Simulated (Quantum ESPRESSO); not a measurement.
## The states of the two spins in VO2

Where do the states of the two spins of VO2 lie?

Method: LDA with U = 3.2 eV on V d (ortho-atomic projectors); plane waves with GBRV 1.5 LDA potentials, no spin-orbit coupling, in Quantum ESPRESSO 7.5.

## (1) Set-up

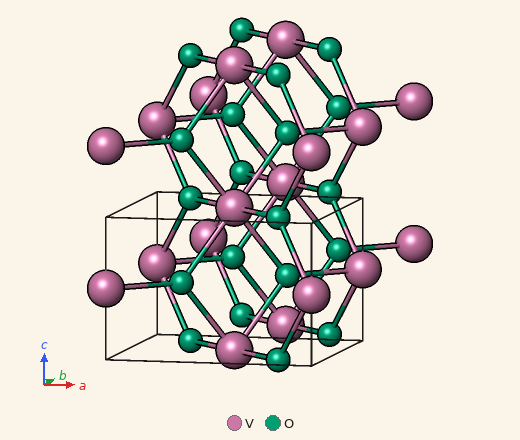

The cell as given, slightly off an axis (vanadium pink, oxygen teal). 1×2×2 cells are drawn. Some periodic images of atoms are drawn too.

As a file:

```cif
data_structure
_symmetry_space_group_name_H-M 'Pnnm'
_symmetry_Int_Tables_number 58
_cell_length_a 4.4788
_cell_length_b 4.5295
_cell_length_c 3.0375
_cell_angle_alpha 90.000
_cell_angle_beta 90.000
_cell_angle_gamma 90.000
_cell_volume 61.62
loop_
_atom_site_label
_atom_site_type_symbol
_atom_site_symmetry_multiplicity
_atom_site_Wyckoff_symbol
_atom_site_fract_x
_atom_site_fract_y
_atom_site_fract_z
_atom_site_occupancy
V1 V 2 b 0.00000 0.00000 0.50000 1
O1 O 4 g 0.29027 0.30833 0.50000 1
```

The cell comes from Materials Project 2023-11-01, a database of computed structures, and need not be the stable phase.

## (2) Ground-state run

This state came out lowest in a comparison of starts that is told elsewhere.

Input file pw.in:

```
&CONTROL
  calculation = 'scf'
  prefix = 'pwscf'
  outdir = './tmp'
  pseudo_dir = './pseudo'
  disk_io = 'low'
/
&SYSTEM
  ibrav = 0
  celldm(1) = 8
  nat = 6
  ntyp = 3
  ecutwfc = 40
  ecutrho = 280
  nbnd = 39
  occupations = 'smearing'
  smearing = 'fd'
  degauss = 0.00734986
  nspin = 2
  starting_magnetization(1) = 0.1538
  starting_magnetization(2) = -0.1538
  starting_magnetization(3) = 0
/
&ELECTRONS
  conv_thr = 1.2d-08
  electron_maxstep = 150
  mixing_beta = 0.3
/
ATOMIC_SPECIES
V1     50.9415 v_lda_v1.4.uspp.F.UPF
V2     50.9415 v_lda_v1.4.uspp.F.UPF
O      15.9990 o_lda_v1.2.uspp.F.UPF
CELL_PARAMETERS alat
   1.0579523049465    0.0000000000000    0.0000000000000
   0.0000000000000    1.0699421447757    0.0000000000000
   0.0000000000000    0.0000000000000    0.7175077501015
ATOMIC_POSITIONS crystal
V1      0.0000000000    0.0000000000    0.5000000000
V2      0.5000000000    0.5000000000    0.0000000000
O       0.2902670000    0.3083260000    0.5000000000
O       0.7097330000    0.6916740000    0.5000000000
O       0.2097330000    0.8083260000    0.0000000000
O       0.7902670000    0.1916740000    0.0000000000
K_POINTS automatic
8 8 8 0 0 0
HUBBARD {ortho-atomic}
U V1-3d 3.2000
U V2-3d 3.2000
```

Command:

```sh
> OMP_NUM_THREADS=1 mpirun -n 2 pw.x -nk 2 -in pw.in > pw.out
```

Output:

```text
Program PWSCF v.7.5 starts

     Message from routine setup:
     using ibrav=0 with symmetry is DISCOURAGED, use correct ibrav instead

     K-points division:     npool     =       2
     Subspace diagonalization in iterative solution of the eigenvalue problem:

     bravais-lattice index     =            0
     lattice parameter (alat)  =       8.0000  a.u.
     unit-cell volume          =     415.8368 (a.u.)^3
     number of atoms/cell      =            6
     number of atomic types    =            3
     number of electrons       =        50.00
     number of Kohn-Sham states=           39
     kinetic-energy cutoff     =      40.0000  Ry
     charge density cutoff     =     280.0000  Ry
     scf convergence threshold =      1.2E-08
     mixing beta               =       0.3000
     number of iterations used =            8  plain     mixing
     Exchange-correlation= SLA  PZ   NOGX NOGC
                           (   1   1   0   0   0   0   0)
     Hubbard projectors: ortho-atomic
     Hubbard parameters of DFT+U (Dudarev formulation) in eV:
     U(V1-3d) =  3.2000
     U(V2-3d) =  3.2000

     Internal variables: lda_plus_u =T, lda_plus_u_kind = 0

     Internal variables: orbital_resolved =F, hub_pot_fix =F, apply_U = F

     celldm(1)=   8.000000  celldm(2)=   0.000000  celldm(3)=   0.000000
     celldm(4)=   0.000000  celldm(5)=   0.000000  celldm(6)=   0.000000

     crystal axes: (cart. coord. in units of alat)
               a(1) = (   1.057952   0.000000   0.000000 )
               a(2) = (   0.000000   1.069942   0.000000 )
               a(3) = (   0.000000   0.000000   0.717508 )

     reciprocal axes: (cart. coord. in units 2 pi/alat)
               b(1) = (  0.945222  0.000000  0.000000 )
               b(2) = (  0.000000  0.934630  0.000000 )
               b(3) = (  0.000000  0.000000  1.393713 )

     PseudoPot. # 1 for V  read from file:
     v_lda_v1.4.uspp.F.UPF
     Pseudo is Ultrasoft + core correction, Zval = 13.0

     PseudoPot. # 2 for V  read from file:
     v_lda_v1.4.uspp.F.UPF
     Pseudo is Ultrasoft + core correction, Zval = 13.0

     PseudoPot. # 3 for O  read from file:
     o_lda_v1.2.uspp.F.UPF
     Pseudo is Ultrasoft + core correction, Zval =  6.0

     atomic species   valence    mass     pseudopotential
     V1               13.00    50.94150     V ( 1.00)
     V2               13.00    50.94150     V ( 1.00)
     O                 6.00    15.99900     O ( 1.00)

     Starting magnetic structure
     atomic species   magnetization
     V1              0.154
     V2             -0.154
     O               0.000

      4 Sym. Ops., with inversion, found

   Cartesian axes

     site n.     atom                  positions (alat units)
         1        V1     tau(   1) = (   0.0000000   0.0000000   0.3587539  )
         2        V2     tau(   2) = (   0.5289762   0.5349711   0.0000000  )
         3        O      tau(   3) = (   0.3070886   0.3298910   0.3587539  )
         4        O      tau(   4) = (   0.7508637   0.7400512   0.3587539  )
         5        O      tau(   5) = (   0.2218875   0.8648621   0.0000000  )
         6        O      tau(   6) = (   0.8360648   0.2050801   0.0000000  )

     number of k points=   170  Fermi-Dirac smearing, width (Ry)=  0.0073

     Number of k-points >= 100: set verbosity='high' to print them.

     Dense  grid:    32855 G-vectors     FFT dimensions: (  45,  45,  32)

     Smooth grid:    14219 G-vectors     FFT dimensions: (  36,  36,  24)

     Check: negative core charge=   -0.000004
     Generating pointlists ...
     new r_m :   0.1859 (alat units)  1.4873 (a.u.) for type    1
     new r_m :   0.1859 (alat units)  1.4873 (a.u.) for type    2
     new r_m :   0.1859 (alat units)  1.4873 (a.u.) for type    3

     Initial potential from superposition of free atoms

     starting charge      49.9979, renormalised to      50.0000

     negative rho (up, down):  5.697E-04 4.147E-04

     STARTING HUBBARD OCCUPATIONS:

     =================== HUBBARD OCCUPATIONS ===================
     ------------------------ ATOM    1 ------------------------
     Tr[ns(  1)] (up, down, total) =   3.00000  0.00000  3.00000
     Atomic magnetic moment for atom   1 =   3.00000
     [... lines left out ...]
     ------------------------ ATOM    2 ------------------------
     Tr[ns(  2)] (up, down, total) =   0.00000  3.00000  3.00000
     Atomic magnetic moment for atom   2 =  -3.00000
     [... lines left out ...]
     Number of occupied Hubbard levels =    6.0000

     Atomic wfc used for Hubbard projectors are orthogonalized

     Starting wfcs are   36 randomized atomic wfcs +    3 random wfcs

     Self-consistent Calculation

     iteration #  1     ecut=    40.00 Ry     beta= 0.30
     Davidson diagonalization with overlap
     ethr =  1.00E-02,  avg # of iterations =  6.0

     =================== HUBBARD OCCUPATIONS ===================
     ------------------------ ATOM    1 ------------------------
     Tr[ns(  1)] (up, down, total) =   1.63088  0.47947  2.11035
     Atomic magnetic moment for atom   1 =   1.15141
     [... lines left out ...]
     ------------------------ ATOM    2 ------------------------
     Tr[ns(  2)] (up, down, total) =   0.47948  1.63089  2.11037
     Atomic magnetic moment for atom   2 =  -1.15142
     [... lines left out ...]
     Number of occupied Hubbard levels =    4.2207

     negative rho (up, down):  6.056E-04 7.253E-04

     total energy              =    -418.60201813 Ry
     estimated scf accuracy    <       2.96544738 Ry

     total magnetization       =    -0.00 Bohr mag/cell
     absolute magnetization    =     2.42 Bohr mag/cell

     iteration #  2     ecut=    40.00 Ry     beta= 0.30
     Davidson diagonalization with overlap
     ethr =  5.93E-03,  avg # of iterations =  2.0

     negative rho (up, down):  4.846E-04 7.933E-04

     total energy              =    -419.10399007 Ry
     estimated scf accuracy    <       0.95401632 Ry

     total magnetization       =    -0.00 Bohr mag/cell
     absolute magnetization    =     3.19 Bohr mag/cell

     [... further iterations left out ...]

     iteration # 16     ecut=    40.00 Ry     beta= 0.30
     Davidson diagonalization with overlap
     ethr =  4.07E-11,  avg # of iterations =  2.0

     negative rho (up, down):  1.477E-03 1.170E-03

     total energy              =    -419.33100043 Ry
     estimated scf accuracy    <       0.00000001 Ry

     total magnetization       =    -0.00 Bohr mag/cell
     absolute magnetization    =     2.24 Bohr mag/cell

     iteration # 17     ecut=    40.00 Ry     beta= 0.30
     Davidson diagonalization with overlap
     ethr =  2.87E-11,  avg # of iterations =  2.0

     negative rho (up, down):  1.477E-03 1.170E-03

     Magnetic moment per site  (integrated on atomic sphere of radius R)
     atom   1 (R=0.186)  charge=  9.4182  magn=  0.8209
     atom   2 (R=0.186)  charge=  9.4188  magn= -0.8210
     atom   3 (R=0.186)  charge=  5.2642  magn= -0.0172
     atom   4 (R=0.186)  charge=  5.2642  magn= -0.0172
     atom   5 (R=0.186)  charge=  5.2647  magn=  0.0172
     atom   6 (R=0.186)  charge=  5.2647  magn=  0.0172

     End of self-consistent calculation

     =================== HUBBARD OCCUPATIONS ===================
     ------------------------ ATOM    1 ------------------------
     Tr[ns(  1)] (up, down, total) =   2.10461  1.03621  3.14082
     Atomic magnetic moment for atom   1 =   1.06840
     [... lines left out ...]
     ------------------------ ATOM    2 ------------------------
     Tr[ns(  2)] (up, down, total) =   1.03622  2.10462  3.14084
     Atomic magnetic moment for atom   2 =  -1.06840
     [... lines left out ...]
     Number of occupied Hubbard levels =    6.2817

     Number of k-points >= 100: set verbosity='high' to print the bands.

     the Fermi energy is     9.5445 ev

!    total energy              =    -419.33100051 Ry
     estimated scf accuracy    <          4.8E-09 Ry
     smearing contrib. (-TS)   =      -0.00008386 Ry
     internal energy E=F+TS    =    -419.33091665 Ry

     The total energy is F=E-TS. E is the sum of the following terms:
     one-electron contribution =    -161.76251175 Ry
     hartree contribution      =     103.84600752 Ry
     xc contribution           =     -67.12958418 Ry
     ewald contribution        =    -294.65795026 Ry
     Hubbard energy            =       0.37312202 Ry

     total magnetization       =    -0.00 Bohr mag/cell
     absolute magnetization    =     2.24 Bohr mag/cell

     convergence has been achieved in  17 iterations

=------------------------------------------------------------------------------=
   JOB DONE.
=------------------------------------------------------------------------------=
```

The job ended after 5.3 min (2 MPI ranks of Arm Neoverse V1, shared host; peak memory 0.72 GiB; 11 min of CPU time).

Spin moment in the atom's sphere by atom:

```
atom  spin moment in the atom's sphere (μB)
  V1                                  0.821
  V2                                 -0.821
  O3                                 -0.017
  O4                                 -0.017
  O5                                  0.017
  O6                                  0.017
```

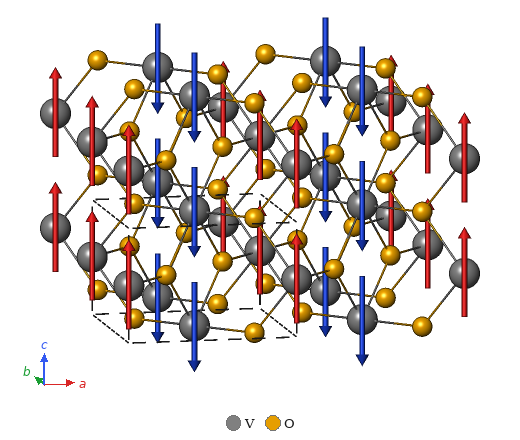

Spin moment in the atom's sphere as arrows, the longest 0.821 μB. Up and down stand for the sign. Arrows give size and sign along the axis of quantisation, drawn up and down the page. The two directions have two colours. 2×2×2 cells are drawn. Some periodic images of atoms are drawn too.

This step gave:

| Quantity | Value |
| --- | --- |
| smearing term TS | 0.001141 eV |
| magnetization | 0 μB |
| absolute magnetization | 2.238 μB |
| final state | antiferromagnetic |

## (3) Projected density of states

Input file projwfc.in:

```
&PROJWFC
  prefix = 'pwscf'
  outdir = './tmp'
  filpdos = 'pdos'
  ngauss = 0
  degauss = 0.01
  DeltaE = 0.05
  Emin = 0.54
  Emax = 14.54
/
```

Command:

```sh
> OMP_NUM_THREADS=1 mpirun -n 2 projwfc.x -nk 2 -in projwfc.in > projwfc.out
```

Output:

```text
[banner, memory and clock lines left out]
Program PROJWFC v.7.5 starts

     [... lines left out ...]
     IMPORTANT: XC functional enforced from input :
     Exchange-correlation= PZ
                           (   1   1   0   0   0   0   0)
     Any further DFT definition will be discarded
     Please, verify this is what you really want

     G-vector sticks info

     Check: negative core charge=   -0.000004

     negative rho (up, down):  1.477E-03 1.170E-03

     Gaussian broadening (read from input): ngauss,degauss=   0    0.010000

     Calling projwave ....

  Problem Sizes
  natomwfc =           36
  nbnd     =           39
  nkstot   =          340
  npwx     =         1800
  nkb      =           88

     Atomic states used for projection
     (read from pseudopotential files):

     state #   1: atom   1 (V1 ), wfc  1 (l=0 m= 1)
     state #   2: atom   1 (V1 ), wfc  2 (l=1 m= 1)
     state #   3: atom   1 (V1 ), wfc  2 (l=1 m= 2)
     state #   4: atom   1 (V1 ), wfc  2 (l=1 m= 3)
     state #   5: atom   1 (V1 ), wfc  3 (l=0 m= 1)
     state #   6: atom   1 (V1 ), wfc  4 (l=2 m= 1)
     state #   7: atom   1 (V1 ), wfc  4 (l=2 m= 2)
     state #   8: atom   1 (V1 ), wfc  4 (l=2 m= 3)
     state #   9: atom   1 (V1 ), wfc  4 (l=2 m= 4)
     state #  10: atom   1 (V1 ), wfc  4 (l=2 m= 5)
     state #  11: atom   2 (V2 ), wfc  1 (l=0 m= 1)
     state #  12: atom   2 (V2 ), wfc  2 (l=1 m= 1)
     state #  13: atom   2 (V2 ), wfc  2 (l=1 m= 2)
     state #  14: atom   2 (V2 ), wfc  2 (l=1 m= 3)
     state #  15: atom   2 (V2 ), wfc  3 (l=0 m= 1)
     state #  16: atom   2 (V2 ), wfc  4 (l=2 m= 1)
     state #  17: atom   2 (V2 ), wfc  4 (l=2 m= 2)
     state #  18: atom   2 (V2 ), wfc  4 (l=2 m= 3)
     state #  19: atom   2 (V2 ), wfc  4 (l=2 m= 4)
     state #  20: atom   2 (V2 ), wfc  4 (l=2 m= 5)
     state #  21: atom   3 (O  ), wfc  1 (l=0 m= 1)
     state #  22: atom   3 (O  ), wfc  2 (l=1 m= 1)
     state #  23: atom   3 (O  ), wfc  2 (l=1 m= 2)
     state #  24: atom   3 (O  ), wfc  2 (l=1 m= 3)
     state #  25: atom   4 (O  ), wfc  1 (l=0 m= 1)
     state #  26: atom   4 (O  ), wfc  2 (l=1 m= 1)
     state #  27: atom   4 (O  ), wfc  2 (l=1 m= 2)
     state #  28: atom   4 (O  ), wfc  2 (l=1 m= 3)
     state #  29: atom   5 (O  ), wfc  1 (l=0 m= 1)
     state #  30: atom   5 (O  ), wfc  2 (l=1 m= 1)
     state #  31: atom   5 (O  ), wfc  2 (l=1 m= 2)
     state #  32: atom   5 (O  ), wfc  2 (l=1 m= 3)
     state #  33: atom   6 (O  ), wfc  1 (l=0 m= 1)
     state #  34: atom   6 (O  ), wfc  2 (l=1 m= 1)
     state #  35: atom   6 (O  ), wfc  2 (l=1 m= 2)
     state #  36: atom   6 (O  ), wfc  2 (l=1 m= 3)

 [... projections of the bands left out ...]

Lowdin Charges:

     Atom #   1: total charge =  11.5521, s =  2.4181, p =  5.9932, d =  3.1408,
                 spin up      =   6.3152, s =  1.2140,
                 spin up      =   6.3152, p =  2.9966, pz=  0.9988, px=  0.9989, py=  0.9989,
                 spin up      =   6.3152, d =  2.1046, dz2=  0.7982, dxz=  0.2629, dyz=  0.2552, dx2-y2=  0.2362, dxy=  0.5521,
                 spin down    =   5.2369, s =  1.2040,
                 spin down    =   5.2369, p =  2.9966, pz=  0.9988, px=  0.9989, py=  0.9989,
                 spin down    =   5.2369, d =  1.0362, dz2=  0.1582, dxz=  0.2249, dyz=  0.2168, dx2-y2=  0.1806, dxy=  0.2558,
                 polarization =   1.0784, s =  0.0100, p = -0.0000, d =  1.0684,
     Atom #   2: total charge =  11.5521, s =  2.4181, p =  5.9932, d =  3.1408,
                 spin up      =   5.2369, s =  1.2040,
                 spin up      =   5.2369, p =  2.9966, pz=  0.9988, px=  0.9989, py=  0.9989,
                 spin up      =   5.2369, d =  1.0362, dz2=  0.1582, dxz=  0.2249, dyz=  0.2168, dx2-y2=  0.1806, dxy=  0.2558,
                 spin down    =   6.3152, s =  1.2140,
                 spin down    =   6.3152, p =  2.9966, pz=  0.9988, px=  0.9989, py=  0.9989,
                 spin down    =   6.3152, d =  2.1046, dz2=  0.7982, dxz=  0.2629, dyz=  0.2552, dx2-y2=  0.2362, dxy=  0.5521,
                 polarization =  -1.0784, s = -0.0100, p =  0.0000, d = -1.0684,
     Atom #   3: total charge =   6.6809, s =  1.7788, p =  4.9021, d =  0.0000,
                 spin up      =   3.3313, s =  0.8892,
                 spin up      =   3.3313, p =  2.4422, pz=  0.8150, px=  0.8137, py=  0.8135,
                 spin up      =   3.3313, d =  0.0000, dz2=  0.0000, dxz=  0.0000, dyz=  0.0000, dx2-y2=  0.0000, dxy=  0.0000,
                 spin down    =   3.3496, s =  0.8896,
                 spin down    =   3.3496, p =  2.4600, pz=  0.8139, px=  0.8235, py=  0.8226,
                 spin down    =   3.3496, d =  0.0000, dz2=  0.0000, dxz=  0.0000, dyz=  0.0000, dx2-y2=  0.0000, dxy=  0.0000,
                 polarization =  -0.0183, s = -0.0005, p = -0.0178, d =  0.0000,
     Atom #   4: total charge =   6.6809, s =  1.7788, p =  4.9021, d =  0.0000,
                 spin up      =   3.3313, s =  0.8892,
                 spin up      =   3.3313, p =  2.4422, pz=  0.8150, px=  0.8137, py=  0.8135,
                 spin up      =   3.3313, d =  0.0000, dz2=  0.0000, dxz=  0.0000, dyz=  0.0000, dx2-y2=  0.0000, dxy=  0.0000,
                 spin down    =   3.3496, s =  0.8896,
                 spin down    =   3.3496, p =  2.4600, pz=  0.8139, px=  0.8235, py=  0.8226,
                 spin down    =   3.3496, d =  0.0000, dz2=  0.0000, dxz=  0.0000, dyz=  0.0000, dx2-y2=  0.0000, dxy=  0.0000,
                 polarization =  -0.0183, s = -0.0005, p = -0.0178, d =  0.0000,
     Atom #   5: total charge =   6.6810, s =  1.7788, p =  4.9021, d =  0.0000,
                 spin up      =   3.3496, s =  0.8896,
                 spin up      =   3.3496, p =  2.4600, pz=  0.8139, px=  0.8235, py=  0.8226,
                 spin up      =   3.3496, d =  0.0000, dz2=  0.0000, dxz=  0.0000, dyz=  0.0000, dx2-y2=  0.0000, dxy=  0.0000,
                 spin down    =   3.3313, s =  0.8892,
                 spin down    =   3.3313, p =  2.4422, pz=  0.8150, px=  0.8137, py=  0.8135,
                 spin down    =   3.3313, d =  0.0000, dz2=  0.0000, dxz=  0.0000, dyz=  0.0000, dx2-y2=  0.0000, dxy=  0.0000,
                 polarization =   0.0183, s =  0.0005, p =  0.0178, d =  0.0000,
     Atom #   6: total charge =   6.6810, s =  1.7788, p =  4.9021, d =  0.0000,
                 spin up      =   3.3496, s =  0.8896,
                 spin up      =   3.3496, p =  2.4600, pz=  0.8139, px=  0.8235, py=  0.8226,
                 spin up      =   3.3496, d =  0.0000, dz2=  0.0000, dxz=  0.0000, dyz=  0.0000, dx2-y2=  0.0000, dxy=  0.0000,
                 spin down    =   3.3313, s =  0.8892,
                 spin down    =   3.3313, p =  2.4422, pz=  0.8150, px=  0.8137, py=  0.8135,
                 spin down    =   3.3313, d =  0.0000, dz2=  0.0000, dxz=  0.0000, dyz=  0.0000, dx2-y2=  0.0000, dxy=  0.0000,
                 polarization =   0.0183, s =  0.0005, p =  0.0178, d =  0.0000,
     Spilling Parameter:   0.0034
```

Wall time 5.3 s (2 MPI ranks); peak memory 0.17 GiB.

The density of states has structure finer than the step of the table below, so its rows give means over 1 eV, whole bins alone (the curve runs from -9.00 to 5.05 eV). Peaks (eV: height): up -5.6: 2.86, -3.2: 2.93, -2.3: 2.59, 2.4: 3.48; down -5.6: 2.86, -3.2: 2.93, -2.3: 2.59, 2.4: 3.48; V1 d up -4.6: 0.433, -1.1: 1.2, 1.1: 1.64, 3.7: 0.719; V1 d down -4.3: 0.318, 2.4: 2.18, 4.5: 1.11; V2 d up -4.3: 0.318, 2.4: 2.18, 4.5: 1.11.

Gaussian broadening of 0.136 eV on the SCF mesh. Table of density of states by energy, zero at the Fermi level; means over each step; 7 of 8 lines; values in states/eV/cell:

```
energy (eV)      up    down  V1 d up  V1 d down  V2 d up  V2 d down  O3 p up
         -8       0       0        0          0        0          0        0
         -7   0.218   0.218   0.0537     0.0155   0.0155     0.0537  0.00862
         -6    1.73    1.73    0.277      0.146    0.146      0.278    0.304
         -5    2.42    2.42    0.365      0.250    0.250      0.365    0.419
         -4    2.37    2.37    0.228      0.210    0.210      0.228    0.482
         -3    2.42    2.42    0.206      0.146    0.146      0.206    0.545
         -2    2.28    2.28    0.197      0.128    0.128      0.197    0.502
         -1    1.56    1.56    0.650     0.0272   0.0272      0.650    0.156
          0  0.0226  0.0226   0.0132    0.00236  0.00236     0.0132   5.9e-4
          1    1.83    1.83     1.18      0.389    0.389       1.18   0.0609
          2    2.17    2.17    0.460       1.25     1.25      0.460    0.100
          3    1.93    1.93    0.492       1.02     1.02      0.492   0.0649
          4    1.60    1.60    0.498      0.559    0.559      0.498   0.0893
```

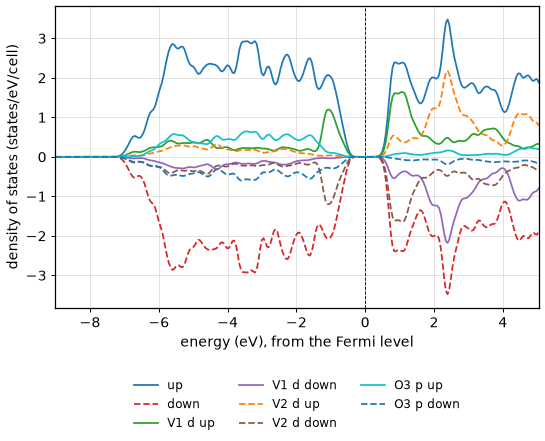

Density of states against energy. Down spins are drawn negative.

## (4) Results

```yaml
state: antiferromagnetic
largest_moment_in_a_sphere: 0.821 μB
```

What this shows: Distinct peaks of the density of states (up) stand at -5.60, -3.20, -2.25, -1.60 and 2.40 eV; the one at 2.40 eV is strongest. These are Kohn–Sham states without spin–orbit coupling, on the mesh of the self-consistent run. The moments are opposed on like sites, so the totals of the two spins are equal and the projections on single atoms show the splitting. Energies are free energies at an electronic temperature of 1160 K, which lowers moments and differences where the moments are itinerant.

[Logs and program files are shortened in this print: banners, set-up blocks, solver, clock and traceback lines can be left out without a mark of their own.]

[Logs are printed without paths, hosts, clocks, repeated set-up lines and the standing remarks that a program may print on its own settings, such as how far it seeks lower states.]

[Hosts, paths, dates, database ids (printed as entryN), source tags and the programs' standing remarks are cut or masked in the printed files.]

[Where a cell is said to come from a database of computed structures, the database is the Materials Project.]
